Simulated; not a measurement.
**Run report: ZnH4OF2, nudged elastic band**

The run: nudged elastic band of ZnH4OF2. Method and program: RKS PBE0-D4/def2-SVP.

Figures and captions count atoms from 1; the log counts them from 0 in places.

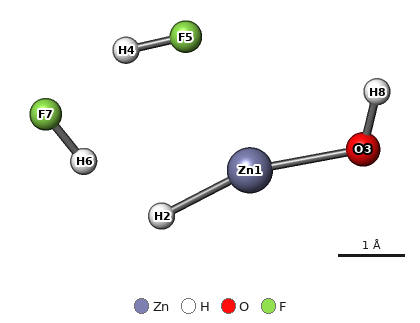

Figure 1. The input geometry (ball-and-stick view, seen at a tilt; atoms are numbered from 1 in the order of the input). Sticks mark near contacts. Bond lengths as drawn: F–H 0.95 Å, H–O 0.96 Å, H–Zn 1.55 Å and O–Zn 1.78 Å.

Key numbers

- outcome: converged
- barrier, forward: 0.279 eV
- barrier, backward: 0.406 eV
- dipole moment (one image of the band): 0.39 D
- hardware: 8 threads of Arm Neoverse V1, 23 GiB of memory available, shared host
- wall time: 43 s (CPU time 4.6 min)
- peak memory: 0.47 GiB

Input
```yaml
crystal:
  periodic: [false, false, false]
  atoms:
    - {symbol: Zn, position_ang: [0.388598, -0.928325, 0.390517]}
    - {symbol: H, position_ang: [1.265347, -0.538567, -0.829624]}
    - {symbol: O, position_ang: [-0.275458, -1.792183, 1.794235]}
    - {symbol: H, position_ang: [-0.637538, 1.399941, -0.534020]}
    - {symbol: F, position_ang: [-1.016889, 0.967441, 0.219611]}
    - {symbol: H, position_ang: [0.874613, 0.722110, -1.501661]}
    - {symbol: F, position_ang: [0.432613, 1.534258, -1.740180]}
    - {symbol: H, position_ang: [-1.031186, -1.364775, 2.201224]}
basis:
  gaussian: {orbitals: def2-SVP}
hamiltonian: {xc: pbe0, dispersion: d4}
neb:
  images: 4
  climbing: true
  max_iterations: 25
  initial_path: idpp
  spring: 1.0
  final_atoms:
    - {symbol: Zn, position_ang: [-0.525303, -0.250660, 0.749301]}
    - {symbol: H, position_ang: [1.235421, -0.766777, -0.600479]}
    - {symbol: O, position_ang: [-0.011705, -1.761869, 1.501280]}
    - {symbol: H, position_ang: [-0.355782, 1.806252, -1.167467]}
    - {symbol: F, position_ang: [-1.156677, 1.276856, 0.102505]}
    - {symbol: H, position_ang: [1.070327, -0.129399, -0.974272]}
    - {symbol: F, position_ang: [0.273648, 1.870807, -1.867727]}
    - {symbol: H, position_ang: [-0.529827, -2.045310, 2.256960]}
```

Command:
```bash
dft run in.yaml --threads 8 --pin off --events-out ev --progress --plain --max-ram 19148MiB
```

Log
```
Functional definition: PBE0
  name "PBE0"
  cite "Adamo & Barone, J. Chem. Phys. 110, 6158 (1999) doi:10.1063/1.478522"
  cite "Perdew, Burke & Ernzerhof, Phys. Rev. Lett. 77, 3865 (1996) doi:10.1103/PhysRevLett.77.3865"
  parent pbe
  parameter a = 0.25
  parameter kappa = 0.804
  parameter beta = 0.06672455060314922
  exchange = (1 - a)*pbe_x(kappa = kappa, mu = beta*pi^2/3) + a*exact_x
  correlation = pbe_c(beta = beta)
965 factors; integrals over basis functions are off by at most 3.4e-4 eV
mean field evaluation 1: about -55931.4713 eV, gradient 6.8e1 eV
mean field evaluation 2: about -55899.8867 eV, gradient 1.4e2 eV
mean field evaluation 4: about -55938.9122 eV, gradient 8.7e0 eV
mean field evaluation 8: about -55939.0883 eV, gradient 1.1e-1 eV
mean field -55939.08832025 eV, -2055.7235788934 hartree, gradient 2.7e-5 eV, S^2 0.000000; 0 other end points of the search recorded, 0 dependent functions left out
the calculation of the forces begins
reference -55939.08835231 eV, -2055.7235800714 hartree; 30, 30 occupied and 63, 63 virtual orbitals, 965 factors
968 factors; integrals over basis functions are off by at most 9.3e-4 eV
mean field evaluation 16: about -55930.8476 eV, gradient 7.2e1 eV
mean field evaluation 32: about -55939.2166 eV, gradient 8.1e-6 eV
mean field -55939.21655909 eV, -2055.7282915839 hartree, gradient 8.1e-6 eV, S^2 0.000000; 0 other end points of the search recorded, 0 dependent functions left out
[... from here on the field's lines of each further geometry are left out, up to the last ...]
WARN: NEB end point (image 0): max|allowed force component| = 2.361e-1 eV/Å (the criterion of neb.relax_end_points is 1.000e-2). That is over neb.f_tol: it is no minimum, so the barrier can be far off. Relax it first
WARN: NEB end point (image 5): max|allowed force component| = 3.840e-1 eV/Å (the criterion of neb.relax_end_points is 1.000e-2). That is over neb.f_tol: it is no minimum, so the barrier can be far off. Relax it first
NEB iter   1: max|band force component| = 3.078e0 eV/Å  barrier→ = 1.6311 eV  barrier← = 1.7576 eV  Δτ_max = 0.2000 Å  (162 SCF iters)
NEB iter   2: max|band force component| = 2.069e0 eV/Å  barrier→ = 0.5272 eV  barrier← = 0.6537 eV  Δτ_max = 0.1010 Å  (122 SCF iters)
NEB iter   3: max|band force component| = 8.630e-1 eV/Å  barrier→ = 0.3359 eV  barrier← = 0.4624 eV  Δτ_max = 0.1285 Å  (122 SCF iters)
NEB iter   4: max|band force component| = 1.083e0 eV/Å  barrier→ = 0.2810 eV  barrier← = 0.4075 eV  Δτ_max = 0.0648 Å  (123 SCF iters)
NEB iter   5: max|band force component| = 2.584e-1 eV/Å  barrier→ = 0.2643 eV  barrier← = 0.3908 eV  CI = image 2  Δτ_max = 0.0440 Å  (124 SCF iters)
NEB iter   6: max|band force component| = 1.524e-1 eV/Å  barrier→ = 0.2829 eV  barrier← = 0.4094 eV  CI = image 2  Δτ_max = 0.0307 Å  (126 SCF iters)
NEB iter   7: max|band force component| = 5.901e-2 eV/Å  barrier→ = 0.2802 eV  barrier← = 0.4067 eV  CI = image 2  Δτ_max = 0.0187 Å  (113 SCF iters)
the calculation of the forces begins
reference -55938.82680173 eV, -2055.7139682649 hartree; 30, 30 occupied and 63, 63 virtual orbitals, 966 factors
these checks for a lower state are left out or cut short: stability, starts, cluster_reference, orbital_swaps, neighbouring_geometries, increment
966 factors; integrals over basis functions are off by at most 1.0e-3 eV
mean field evaluation 608: about -55938.8985 eV, gradient 9.7e-1 eV
mean field -55938.98456151 eV, -2055.7197658299 hartree, gradient 3.7e-6 eV, S^2 0.000000; 0 other end points of the search recorded, 0 dependent functions left out
the calculation of the forces begins
reference -55938.98459715 eV, -2055.7197671395 hartree; 30, 30 occupied and 63, 63 virtual orbitals, 966 factors
NEB iter   8: max|band force component| = 4.140e-2 eV/Å  barrier→ = 0.2790 eV  barrier← = 0.4055 eV  CI = image 2  CI's point: of a kind that is not told: the force calls were inconclusive, a negative curvature could not be distinguished from the path's own, the only one lies far off the path, or fixed occupations may fill a level only in part  Δτ_max = 0.0000 Å  (1002 SCF iters)
```

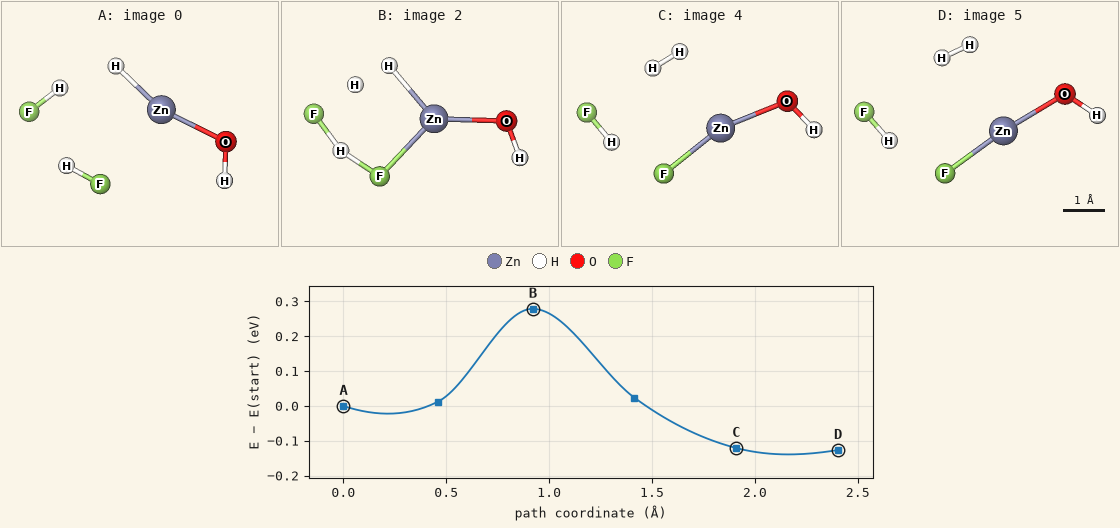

Figure 2. Images of the last band (counted from 0; ball-and-stick, seen on its broad side) above the energy along the path; the line is a cubic interpolation that uses the forces. The highest image is number 2, 0.279 eV above the start and 0.406 eV above the end (the climbing image); the end lies 0.126 eV below the start. The path is 2.40 Å long. The band converged in 8 iterations. The end points carry forces over 0.1 eV/Å, so they aren't fully relaxed minima and the barriers are approximate.

```
Total energy: -55938.88756221 eV, -2055.7162011715 hartree
Atom 0 at     0.070257    -0.585843     0.423601 Å, force    -0.024858     0.012480     0.014883 eV/Å
Atom 1 at     1.137775    -0.316431    -0.888790 Å, force     0.007454     0.003316    -0.010735 eV/Å
Atom 2 at    -0.030732    -1.897601     1.630330 Å, force    -0.005970     0.011683    -0.003721 eV/Å
Atom 3 at    -0.473478     1.462544    -0.751577 Å, force    -0.004412    -0.018765     0.020384 eV/Å
Atom 4 at    -1.004357     1.016537     0.167218 Å, force     0.014890    -0.006005    -0.010444 eV/Å
Atom 5 at     0.793988     0.506794    -1.235434 Å, force     0.001295     0.000667    -0.001777 eV/Å
Atom 6 at     0.261255     1.574325    -1.595931 Å, force     0.006247     0.010830    -0.015217 eV/Å
Atom 7 at    -0.754608    -1.760426     2.250684 Å, force     0.005354    -0.014206     0.006628 eV/Å
Dipole moment:    -0.039020     0.068111    -0.017019 e Å
```

The last band as extended XYZ (Å, eV, eV/Å)
```
8
Properties=species:S:1:pos:R:3:forces:R:3 image=0 energy=-55939.16657
Zn    0.3886   -0.9283    0.3905   -0.2361   0.1889   0.0805
H     1.2653   -0.5386   -0.8296    0.0651   0.0055  -0.0709
O    -0.2755   -1.7922    1.7942    0.1853  -0.0985  -0.1051
H    -0.6375    1.3999   -0.5340    0.0902  -0.0033  -0.0893
F    -1.0169    0.9674    0.2196    0.1386  -0.1821   0.0126
H     0.8746    0.7221   -1.5017   -0.0585   0.0113   0.0500
F     0.4326    1.5343   -1.7402   -0.0480  -0.0282   0.0731
H    -1.0312   -1.3648    2.2012   -0.1365   0.1063   0.0491
8
Properties=species:S:1:pos:R:3:forces:R:3 image=1 energy=-55939.15388
Zn    0.2292   -0.7420    0.3939    0.1353  -0.1355  -0.0227
H     1.1755   -0.4234   -0.8370    0.0157  -0.0300   0.0117
O    -0.1473   -1.8642    1.7223   -0.0626   0.0429   0.0275
H    -0.5638    1.4212   -0.6261   -0.1210  -0.0329   0.1505
F    -0.9958    1.0202    0.1545    0.0248  -0.0022  -0.0240
H     0.8024    0.6833   -1.3920    0.0201   0.1161  -0.1251
F     0.3929    1.5296   -1.6943    0.0370   0.0072  -0.0390
H    -0.8929   -1.6248    2.2789   -0.0492   0.0344   0.0211
8
Properties=species:S:1:pos:R:3:forces:R:3 image=2 energy=-55938.88753
Zn    0.0703   -0.5858    0.4236   -0.0249   0.0125   0.0149
H     1.1378   -0.3164   -0.8888    0.0075   0.0033  -0.0107
O    -0.0307   -1.8976    1.6303   -0.0060   0.0117  -0.0037
H    -0.4735    1.4625   -0.7516   -0.0044  -0.0188   0.0204
F    -1.0044    1.0165    0.1672    0.0149  -0.0060  -0.0104
H     0.7940    0.5068   -1.2354    0.0013   0.0007  -0.0018
F     0.2613    1.5743   -1.5959    0.0062   0.0108  -0.0152
H    -0.7546   -1.7604    2.2507    0.0054  -0.0142   0.0066
8
Properties=species:S:1:pos:R:3:forces:R:3 image=3 energy=-55939.14253
Zn   -0.1152   -0.5009    0.5404   -0.1995   0.0976   0.1210
H     1.1958   -0.3703   -0.9021    0.0555  -0.0698   0.0022
O     0.0557   -1.9385    1.5752    0.0606  -0.0371  -0.0305
H    -0.4609    1.6120   -0.8898    0.0335   0.1349  -0.1478
F    -1.0645    1.0220    0.2255   -0.0379   0.0150   0.0262
H     0.8754    0.3179   -1.1582    0.0951  -0.1947   0.0679
F     0.1497    1.7598   -1.6386   -0.0772   0.1509  -0.0493
H    -0.6359   -1.9020    2.2476    0.0699  -0.0967   0.0103
8
Properties=species:S:1:pos:R:3:forces:R:3 image=4 energy=-55939.28711
Zn   -0.3261   -0.4008    0.6709   -0.0766   0.0418   0.0430
H     1.2118   -0.4959   -0.8123    0.0014  -0.0344   0.0273
O     0.1066   -1.9070    1.4950    0.0261  -0.0016  -0.0253
H    -0.4568    1.7298   -0.9924    0.0085   0.0363  -0.0390
F    -1.1295    1.1281    0.2052   -0.0203   0.0360  -0.0096
H     0.9254    0.1727   -1.0862    0.0195  -0.0507   0.0230
F     0.1509    1.8522   -1.7184   -0.0049   0.0263  -0.0175
H    -0.4821   -2.0792    2.2384    0.0463  -0.0537  -0.0019
8
Properties=species:S:1:pos:R:3:forces:R:3 image=5 energy=-55939.29304
Zn   -0.4650   -0.3322    0.7574   -0.0044   0.0590  -0.0477
H     1.2430   -0.6448   -0.7169    0.0958  -0.3121   0.1661
O     0.1819   -1.8529    1.3754    0.1086   0.0474  -0.1485
H    -0.5316    1.8517   -1.0201   -0.0210  -0.0324   0.0487
F    -1.2242    1.1903    0.2516    0.0562   0.0099  -0.0650
H     1.0182    0.0036   -1.0367   -0.1746   0.3840  -0.1467
F     0.0513    2.0022   -1.7470    0.0239  -0.0948   0.0564
H    -0.2735   -2.2178    2.1365   -0.0846  -0.0611   0.1367
```

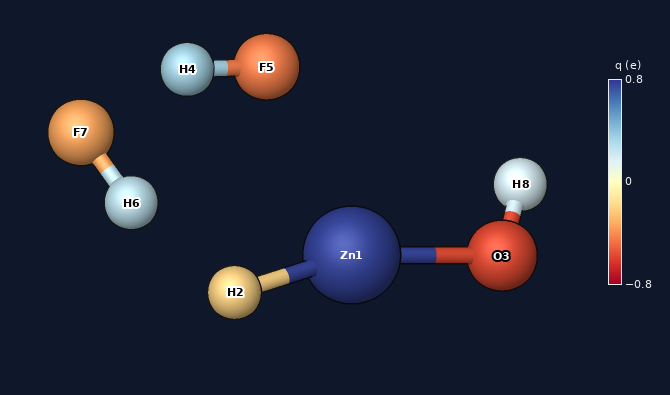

Figure 3. Mulliken charges, as the colour of each atom (ball-and-stick view, seen at a tilt; atoms are numbered from 1 in the order of the input; Mulliken charges depend strongly on the basis). By element: Zn +0.76, H −0.19 to +0.33, O −0.57 and F −0.43 to −0.33 e.
